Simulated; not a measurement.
# Effective band structure of MoIr₃

MoIr₃, hexagonal, space group P6₃/mmc (No. 194); a = 5.487 Å and c = 4.385 Å. The primitive cell is four times as large as that of a simpler lattice with two atoms a cell, if the elements that take turns on its sites are counted as one. Each dot is a state; its area is the share of a small-cell state that it holds at that k. Taken from an LDA calculation by the program (a plane-wave cutoff of 420 eV and 6 × 6 × 8 k-points). Zero is the Fermi level. Labels are those of the small cell's zone, taken as ideal.

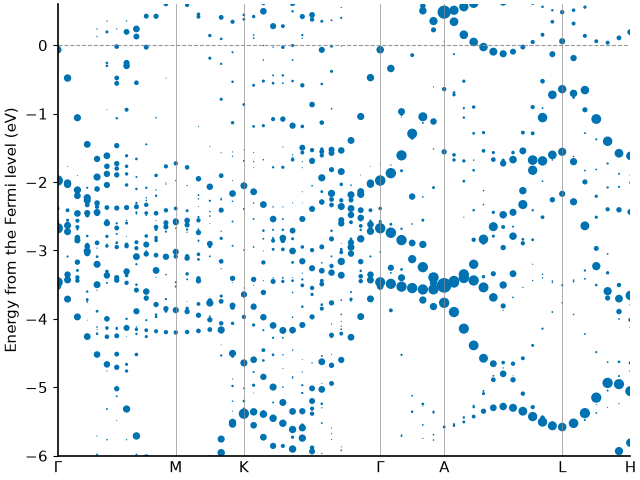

Between −5.0 eV and the Fermi level, 50 % of the weight lies in levels that hold at least 0.8 of a state (levels at one energy counted together), and 29 % in levels under half. Parts of the simple lattice's bands survive, others are split by the order. Deeper bands aren't counted, and may be mixed less or more.

At this cell the functional itself gives a pressure of −8 GPa. The run has no spin–orbit coupling, which matters for Ir.

Cost of the run (SCF, states at listed k-points, bands and DOS, LDA, MoIr3, 8 atoms, k-mesh 6×6×8, cutoff 420 eV, dense mesh 12×12×12): 12 s of wall time on 4 threads of Intel Xeon 6975P-C (Granite Rapids), shared host.
